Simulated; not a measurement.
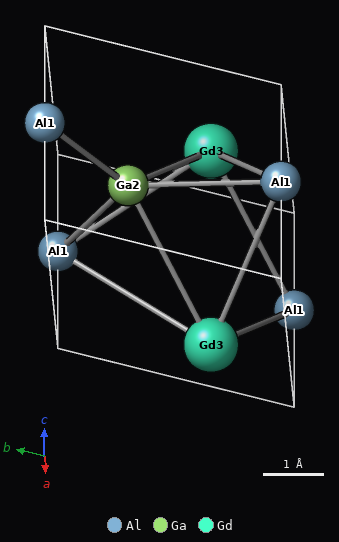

*The structure (ball-and-stick view of the cell of the calculation, seen at an oblique angle; atoms are numbered from 1 in the order of the input). An atom can appear more than once, as a periodic image.*

# Single-point calculation, with input and output: GdAlGa

System: GdAlGa (P-6m2, 3 atoms in the cell).
Method: DFT LDA+U, scalar-relativistic, plane waves, PAW, Ueff = 7 eV on Gd f, spin-polarised.

The structure derives from a Materials Project entry. It belongs to a series of runs on one base structure; here: coarse mesh, to find the state of the open shells. Figures and captions count atoms from 1; the log counts them from 0 in places.

**Input**
```yaml
crystal:
  lattice:
    - [4.4499258688, 0.0, 0.0]
    - [-2.2249629344, 3.8537488473, 0.0]
    - [0.0, 0.0, 3.7144838622]
  atoms:
    - { symbol: Al, position: [0.0, 0.0, 0.5] }
    - { symbol: Ga, position: [0.3333333333, 0.6666666667, 0.5] }
    - { symbol: Gd, position: [0.6666666667, 0.3333333333, 0.0], spin: 7.0 }
basis:
  ecutwfc: 420
  ecutrho_ratio: 4
kpoints:
  mp_grid: { grid: [4, 4, 4] }
hamiltonian:
  xc: lda
  hubbard: { sites: [{ species: Gd, l: f, u_eff: 7.0 }] }
scf:
  occupations: { method: gaussian, width: 0.05 }
output:
  forces: true
  stress: true
  eigenvalues: true
  populations: true
  hubbard: { sites: [{ species: Gd, l: f }] }
magnetization:
  spin_polarized: true
```

Machine: 4 threads of Arm Neoverse V1, 24 GiB of memory available, shared host.

Launch command:
```bash
dft run input.yaml --threads 4 --pin off --max-ram 9216MiB --backend cpu --events-out ev --progress --plain --runs-dir out
```

**What the program printed**
```
Al: projections on atomic orbitals take those of the free atom [Ne] 3s2 3p1, of charge +0.00 (hamiltonian.pseudopotentials.projection_atoms); the dataset's partial waves leave at most 3.3e-8 of an orbital's norm unspanned inside its sphere
Ga: projections on atomic orbitals take those of the free atom [Ar] 3d10 4s2 4p1, of charge +0.00 (hamiltonian.pseudopotentials.projection_atoms); the dataset's partial waves leave at most 1.1e-6 of an orbital's norm unspanned inside its sphere
Gd: projections on atomic orbitals take those of the free atom [Kr 4d10] 4f7 5s2 5p6 5d1 6s2, of charge +0.00 (hamiltonian.pseudopotentials.projection_atoms); the dataset's partial waves leave at most 2.5e-4 of an orbital's norm unspanned inside its sphere
Engine: dft, aarch64-unknown-linux-gnu
Pseudopotentials: kind: paw
Pseudopotential: Al, paw, valence charge 3, recommended cutoff 420 eV (normal), Al.paw
Pseudopotential: Ga, paw, valence charge 13, recommended cutoff 420 eV (normal), Ga.paw
Pseudopotential: Gd, paw, valence charge 18, recommended cutoff 420 eV (normal), Gd.paw
Functional definition: SPW92
  exchange = slater_x
  correlation = pw_c
Crystal: 3 atoms, lattice volume = 63.699 Å³
Basis set: ecut = 420 eV, 1267 PW (Γ)
Bands: 25, of which v1, the nominal top of the filled ones, is band 17 counted from 1 (16 counted from 0)
Symmetry: 12 space group operations
Space group: P-6m2 (ITA 187), of the structure as read, at distance tolerance 4.0e-5 Å
Magnetic group: BNS 187.209 (UNI 1439), of the structure as read, at distance tolerance 4.0e-5 Å
k-points: 12 of 64 (time reversal used)
Non-local potential: Al, projectors of the file, l = 0: 2, l = 1: 2, l = 2: 1
Non-local potential: Ga, projectors of the file, l = 0: 2, l = 1: 2, l = 2: 3, l = 3: 1
Non-local potential: Gd, projectors of the file, l = 0: 3, l = 1: 2, l = 2: 2, l = 3: 3
PAW form: soft (Blöchl's): semilocal exchange-correlation on the pseudo side does not see the compensation charge
PAW frozen core: Al, regenerated for the run's functional, and the local potential with it (the file was generated under x = pbe(κ = 0.804, μ = 0.2195149727645171), c = pbe(β = 0.06672455060314922))
PAW frozen core: Ga, regenerated for the run's functional, and the local potential with it (the file was generated under x = pbe(κ = 0.804, μ = 0.2195149727645171), c = pbe(β = 0.06672455060314922))
PAW frozen core: Gd, regenerated for the run's functional, and the local potential with it (the file was generated under x = pbe(κ = 0.804, μ = 0.2195149727645171), c = pbe(β = 0.06672455060314922))
PAW one-centre angular grid: Al, 110 points (default); XC on 64 Gauss nodes
PAW one-centre angular grid: Ga, 590 points (default); XC on 64 Gauss nodes
PAW one-centre angular grid: Gd, 590 points (default); XC on 64 Gauss nodes
Initial density: superposition of atomic densities (chi_scale 0.1, normalization cell)
Starting moments: Σ|m| = 7 μB on 1 of 3 sites
Initial wavefunctions: pseudopotential atomic-orbital guess
Functional: x = slater, c = lda
SCF iter   1: F=—  HF=-13347.363672 eV  |F-HF|=—  |Δ(HF+E_count)|=         —  Δρ=4.36e-2 (↑1.36e-2 ↓4.36e-2)  dr2=1.26e0  dr2_m=3.38e-1  M=7.219 μB ∫|m|=7.288 μB  β_m=0.30  ethr=3.10e-3  ⟨swp⟩=6.0  Hψ=2695  notcnv=0
Mixer restart at iter 1: flushing history
preconditioner: auto → Resta (q_TF=auto, 2.457 Å⁻¹)  ε∞=4.7  [insulator: Δε(μ)=0.119 eV  Ē_g=13.625 eV  σ=0.050 eV  W_gap=0.73  n_scr=20 (ndim 8)  ℏωp=26.3 eV  f_vac=0.000  D(μ)=1.33/eV (n_scr^D=8)  ε∞_Penn≈4.7]
spin=Collinear: Resta preconditioning applied to the charge; magnetization (m = ρ↑ − ρ↓) channel mixes plain (no charge-response kernel on spin).
SCF iter   2: F=—  HF=-13347.790696 eV  |F-HF|=—  |Δ(HF+E_count)|=   4.27e-1  Δρ=3.20e-2 (↑1.21e-2 ↓3.20e-2)  dr2=5.61e-1  dr2_m=2.23e-1  M=7.219 μB ∫|m|=7.305 μB  β_m=0.65  ethr=3.10e-3  ⟨swp⟩=2.6  Hψ=1156  notcnv=0  defer=23
SCF iter   3: F=—  HF=-13348.400789 eV  |F-HF|=—  |Δ(HF+E_count)|=   6.10e-1  Δρ=5.33e-3 (↑5.33e-3 ↓4.62e-3)  dr2=5.25e-2  dr2_m=2.25e-4  M=7.219 μB ∫|m|=7.326 μB  β_m=0.57  ethr=1.65e-3  ⟨swp⟩=3.6  Hψ=1385  notcnv=0  defer=23
SCF iter   4: F=—  HF=-13348.352946 eV  |F-HF|=—  |Δ(HF+E_count)|=   4.78e-2  Δρ=1.39e-3 (↑1.39e-3 ↓1.26e-3)  dr2=2.65e-3  dr2_m=9.66e-5  M=7.219 μB ∫|m|=7.330 μB  β_m=0.67  ethr=1.55e-4  ⟨swp⟩=3.3  Hψ=1438  notcnv=0  defer=24
SCF iter   5: F=—  HF=-13348.353853 eV  |F-HF|=—  |Δ(HF+E_count)|=   9.07e-4  Δρ=5.95e-4 (↑5.95e-4 ↓5.48e-4)  dr2=6.91e-4  dr2_m=4.04e-5  M=7.219 μB ∫|m|=7.330 μB  β_m=0.69  ethr=7.79e-6  ⟨swp⟩=2.3  Hψ=1091  notcnv=0  defer=22
SCF iter   6: F=—  HF=-13348.353601 eV  |F-HF|=—  |Δ(HF+E_count)|=   2.52e-4  Δρ=2.35e-4 (↑2.35e-4 ↓1.50e-4)  dr2=5.15e-5  dr2_m=1.08e-5  M=7.219 μB ∫|m|=7.329 μB  β_m=0.85  ethr=2.03e-6  ⟨swp⟩=2.0  Hψ=1125  notcnv=0  defer=22
SCF iter   7: F=—  HF=-13348.353595 eV  |F-HF|=—  |Δ(HF+E_count)|=   6.19e-6  Δρ=6.08e-5 (↑2.64e-5 ↓6.08e-5)  dr2=4.64e-6  dr2_m=2.43e-7  M=7.219 μB ∫|m|=7.330 μB  β_m=0.84  ethr=1.51e-7  ⟨swp⟩=2.0  Hψ=939  notcnv=0  defer=22
SCF iter   8: F=—  HF=-13348.353594 eV  |F-HF|=—  |Δ(HF+E_count)|=   3.45e-7  Δρ=8.73e-6 (↑6.99e-6 ↓8.73e-6)  dr2=1.20e-7  dr2_m=5.56e-9  M=7.219 μB ∫|m|=7.330 μB  β_m=0.92  ethr=1.36e-8  ⟨swp⟩=2.0  Hψ=1004  notcnv=0  defer=22
SCF iter   9: F=-13348.353594 eV  HF=-13348.353594 eV  |F-HF|=1.73e-9  |Δ(HF+E_count)|=   4.71e-9  Δρ=1.77e-6 (↑1.77e-6 ↓1.65e-6)  dr2=4.30e-9  dr2_m=8.40e-10  M=7.219 μB ∫|m|=7.330 μB  ethr=2.94e-10  ⟨swp⟩=7.4  Hψ=2694  notcnv=0
SCF 1 converged in 9 iterations: F = -13348.353594 eV  dr2 = 4.30e-9
  greatest PAW one-centre occupation: 0.997 electrons in one spin orbital (limit 2), on the Gd atom at site 2 (counted from 0), in its partial waves of l = 0
the search or the solves at the SCF's close seem to have found levels that the self-consistency loop had missed (the run counts 1). By its estimate they hold under 1e-12 electrons; where the run keeps them, the occupations were computed again with them
SCF converged after 9 iterations
Magnetization: 7.2188 μB (20.6094 up, 13.3906 down)
Absolute magnetization: 7.3277 μB (∫|ρ↑−ρ↓|, with the PAW one-centre terms)
Spin contamination: 0.0176 ħ² per cell (⟨S²⟩ above its minimum at these occupations)
Per-site moments (μB) at R_I (Å): [(-0.012530020059747779, 1.0597809330127717), (-0.020074773741938706, 1.0597809330127717), (7.125159609336652, 1.3076940303245965)]
Free energy (F): -13348.353594 eV
Harris-Foulkes:  -13348.353594 eV  (|F-HF|=1.73e-9)
Internal energy: -13348.351678 eV  (E = F + TS)
E sigma→0 (E₀):  -13348.352636 eV
Entropy (-TS):   -0.001916 eV (-0.639 meV/atom)
Fermi energy:    10.762577 eV
--- Per-component energies (eV) ---
  E_band       = -83.164041
  E_kinetic    = 544.883475
  E_local      = -4173.736794  (includes V_loc(G=0)·N_el)
  E_nonlocal   = 726.530432
  E_hartree    = 1853.169329
  E_xc         = -341.341523
  E_vxc        = -342.728638  (∫ρ·V_xc dr)
  E_hubbard    = 0.061614  (on-site DFT+U / exact-exchange correction)
  E_vhub       = -24.407011  (the Hubbard potential's part of the band-sum identity)
  E_paw        = -8597.549763  (= ΣΔE_a)
  E_vpaw       = -520.045429  (= ΣTr[D̂ρ^β])
  E_aug_tail   = -0.000126  (compensation charges beyond the density's cutoff)
  E_ewald      = -3363.431552
  E_core_change = 3.063230  (= ΣΔE_core)
  E_smearing   = -0.001916  (= −TS)
  E_closure    = 0.000000  (closes the sum)
  Σ components = -13348.353594   (vs F -13348.353594, Δ=0.00e0)
--- Forces (eV/Å), atoms counted from 1 ---
  atom   1  Al    -0.00000000     0.00000000     0.00000000
  atom   2  Ga     0.00000000     0.00000000     0.00000000
  atom   3  Gd     0.00000000    -0.00000000     0.00000000
  max |Σ_I F_I| component: 1.83e-17 eV/Å
--- Stress (GPa, compression-positive) ---
       -5.751194       0.000000       0.000000
       -0.000000      -5.751194       0.000000
        0.000000       0.000000      -5.314165
  P = ⅓ Tr σ = -5.6055 GPa (-56.055 kbar)
--- Band table (eV; the first three rows and the last of 24) ---
  k-point 0 ↑: bands = ["-34.3065", "-11.6734", "-11.6734", "-11.5880", "-3.8063", "-3.8063", "-3.8002", "-3.7656", "-3.7656", "1.6500", "2.3848", "2.3848", "2.3935", "2.4115", "2.4115", "2.4249", "2.4359", "9.0665", "9.0665", "10.1848", "11.1326", "12.5992", "13.7163", "13.7163", "13.7952"]
  k-point 1 ↑: bands = ["-34.2991", "-11.7498", "-11.6558", "-11.6558", "-3.8109", "-3.8109", "-3.7796", "-3.7700", "-3.7700", "2.2509", "2.3977", "2.3979", "2.3979", "2.4090", "2.4090", "2.4365", "2.4965", "8.5706", "9.7025", "9.7025", "11.2988", "11.2988", "11.7854", "12.9849", "14.3739"]
  k-point 2 ↑: bands = ["-34.2917", "-11.9055", "-11.6381", "-11.6381", "-3.8143", "-3.8143", "-3.7755", "-3.7755", "-3.7592", "2.3242", "2.3848", "2.3848", "2.4032", "2.4339", "2.4339", "2.4371", "3.5157", "6.5262", "10.3090", "10.3090", "11.4714", "11.4714", "11.8087", "11.8087", "13.0867"]
  k-point 11 ↓: bands = ["-31.3094", "-9.7070", "-9.4922", "-9.4554", "-3.8134", "-3.7997", "-3.7847", "-3.7690", "-3.7535", "4.2539", "6.2884", "8.8957", "9.0942", "9.8485", "13.0457", "13.7192", "14.2157", "14.3888", "14.4741", "14.5100", "14.5127", "14.6559", "14.7058", "14.9045", "16.1256"]
Occupation matrices written to [file]
--- Löwdin populations: 3 sites ---
  site symbol       q [e]    m [muB]
     0     Al      2.8967    -0.0221
     1     Ga     13.4125    -0.0432
     2     Gd     17.6402     7.2851
  spilling = 0.001486 (of n_electrons = 34.000000)
--- Occupation matrices: 1 shell (run DFT+U table (all-electron-ortho-atomic); ε = 8.35e-4) ---
  Gd2 f_4F: site group D3h (-6m2)
  Gd2 f_4F up     Tr n = 6.9955  λ = 0.999 0.999 0.999 0.999 1.000 1.000 1.000  [7× z3 0.14 E''(0.29)]
  Gd2 f_4F dn     Tr n = 0.0131  λ = 0.001 0.001 0.002 0.002 0.002 0.002 0.002  [7× z3 0.14 E''(0.29)]
  Tr n, λ and their labels are of the run-group-symmetrised matrices; stabiliser: 12 of 24 elements of G0×{1,Θ} (closed), max defect 1.9e-15 at τ = 1.8e-4
```

**File populations.tsv**
```
# site	symbol	l	j	q_up	q_dn
# orbitals = lowdin
# n_electrons = 34.000000
# spilling = 0.001486
# projection_atom_Al: [Ne] 3s2 3p1
# projection_atom_Ga: [Ar] 3d10 4s2 4p1
# projection_atom_Gd: [Kr 4d10] 4f7 5s2 5p6 5d1 6s2
0	Al	0_3S	-	0.393383	0.405395
0	Al	1_3P	-	1.043924	1.054013
1	Ga	0_4S	-	0.530498	0.545294
1	Ga	1_4P	-	1.164459	1.193755
1	Ga	2_3D	-	4.989711	4.988820
2	Gd	0_5S	-	0.970227	0.973771
2	Gd	0_6S	-	0.166533	0.150165
2	Gd	1_5P	-	2.986025	2.977116
2	Gd	2_5D	-	1.342756	1.060335
2	Gd	3_4F	-	6.997129	0.016160
```

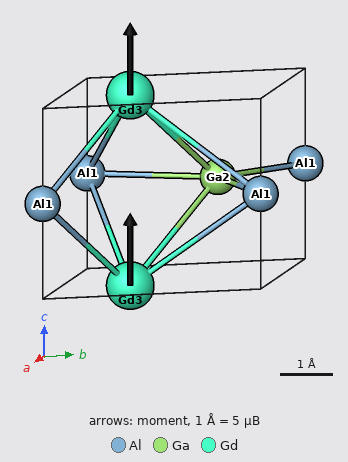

*Magnetic moments of the sites as black arrows (ball-and-stick view of the cell of the calculation, seen slightly off an axis; atoms are numbered from 1 in the order of the input); small moments hardly show. The run is collinear, so the axis drawn is arbitrary.*

Site moments: Gd3 (7.13 μB). They are counted near the atoms and needn't add up to the moment of the cell.

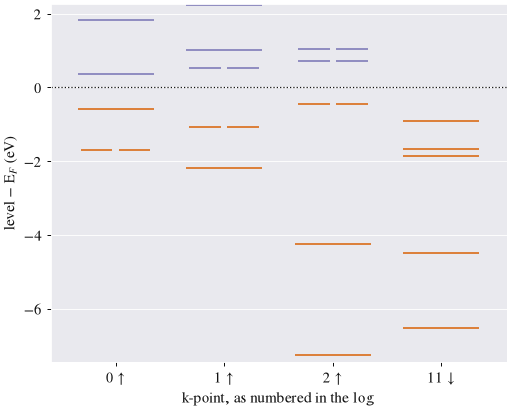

*Kohn–Sham levels near the Fermi level (dotted) at the few k-points that the log prints; levels within 0.02 eV of each other stand side by side.*

The system is metallic on the full mesh.

**Summary**

```csv
quantity,value
outcome,converged
space group (tolerance 0.01 Å),P-6m2 (187)
electrons treated,34
free energy,−13348.3536 eV
Fermi energy,10.763 eV
gap on the k-point mesh,none (metallic)
net moment of the cell,7.22 μB
integrated absolute moment,7.33 μB
pressure,−5.61 GPa
largest force (length of the vector),under 0.001 eV/Å
wall time,3.8 s (CPU time 9.2 s)
peak memory,0.43 GiB
```

**Remarks**

DFT+U on an f shell has many self-consistent states, and spin–orbit coupling is left out here. The cell is under a tension of 5.6 GPa at this level, so it is not at its equilibrium volume.
